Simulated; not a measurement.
# Br_i in Li₆MgBr₈ by PBEsol and r²SCAN

A Br interstitial, placed in a void with 6 neighbours (Br_i) in Li₆MgBr₈ (Fm3̄m), in a supercell of 60 atoms, run with PBEsol and with r²SCAN, both on PBEsol geometries, the first with 2 × 2 × 2 k-points, the second with 1 × 1 × 1 k-points. Chemical potentials are those of the pure elements in each functional. For Br this is the Br-rich limit, where the defect costs the least; other conditions shift all charge states alike. Each panel has its own valence edge at zero. The table lists the levels that lie inside the gap in both.

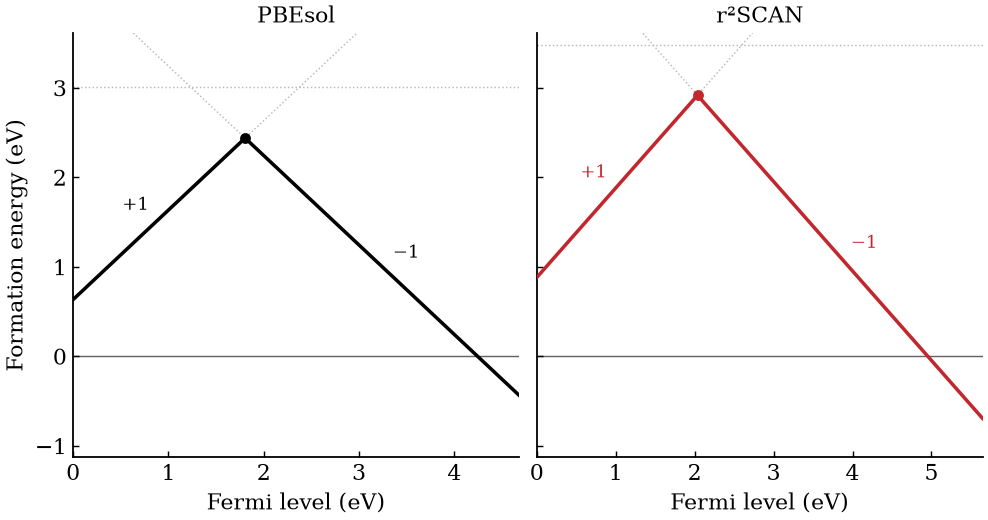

| level above the valence edge (eV) | PBEsol | r²SCAN |
| --- | --- | --- |
| ε(+1/−1) | 1.80 | 2.04 |
| gap | 4.68 | 5.65 |

The gap opens from 4.68 eV in PBEsol to 5.65 eV in r²SCAN. Through the gap the lowest state goes +1 → −1 in both. ε(+1/−1) moves up by 0.23 eV, counted from each one's valence edge. The k-points differ too, so differences of a tenth of an eV needn't come from the functional. Charge states from +1 to −1 were run. Only this site was run; in some charge states another one may be lower. Where a line runs below zero the crystal would take up the defect until the Fermi level has moved. Dotted lines continue the other charge states. The host's structure is taken as given; whether Li₆MgBr₈ has it at room conditions isn't tested.

Unless a measurement is named, the values are calculated.

Wall times in the study that this comes from, which may hold more runs than are used here, all on 4 threads of Arm Neoverse V2, shared host:

| run | level | formula | atoms | charge | k-mesh | cutoff | runs | wall time |
| --- | --- | --- | --- | --- | --- | --- | --- | --- |
| relaxation of atoms | PBEsol | Li24Mg4Br33 | 61 | -1 to +1 | 1×1×1 | 420 eV | 2 | 1.9 to 4 min each |
| relaxation of atoms | PBEsol, spin-polarised | Li24Mg4Br33 | 61 | 0 to +1 | 1×1×1 | 420 eV | 2 | 2.7 to 3.4 min each |
| relaxation of atoms | PBEsol | Li6MgBr8 | 60 | 0 | 1×1×1 | 420 eV | 1 | 12 s |
| SCF and bands | PBEsol | Li6MgBr8 | 15 | 0 | 5×5×5 | 420 eV | 2 | 14 s each |
| SCF, from a saved state | PBEsol | Li24Mg4Br33 | 61 | -1 to +1 | 2×2×2 | 420 eV | 2 | 76 to 81 s each |
| SCF, from a saved state | PBEsol, spin-polarised | Li24Mg4Br33 | 61 | 0 | 2×2×2 | 420 eV | 3 | 2.4 to 3 min each |
| SCF and fields at the nuclei, from a saved state | PBEsol, spin-polarised | Li24Mg4Br33 | 61 | 0 to +1 | 2×2×2 | 420 eV | 2 | 3.1 to 3.2 min each |
| SCF | PBEsol | Li6MgBr8 | 60 | 0 | 2×2×2 | 420 eV | 1 | 11 s |
| place-levels (post-processing) | PBEsol | Li24Mg4Br33 | 61 | 0 | – | – | 1 | 0.43 s |
| SCF | r2SCAN | Li24Mg4Br33 | 61 | -1 to +1 | 1×1×1 | 500 eV | 2 | 29 to 30 s each |
| SCF and fields at the nuclei | r2SCAN, spin-polarised | Li24Mg4Br33 | 61 | 0 to +1 | 1×1×1 | 500 eV | 2 | 98 s to 1.8 min each |
| SCF | r2SCAN | Li6MgBr8 | 60 | 0 | 1×1×1 | 500 eV | 1 | 17 s |
| SCF and bands | r2SCAN | Li6MgBr8 | 15 | 0 | 5×5×5 | 500 eV | 1 | 22 s |
| place-levels (post-processing) | r2SCAN | Li24Mg4Br33 | 61 | 0 | – | – | 1 | 0.23 s |

Each time is that of one step. Some steps read the files of earlier runs, which need not all be listed here.
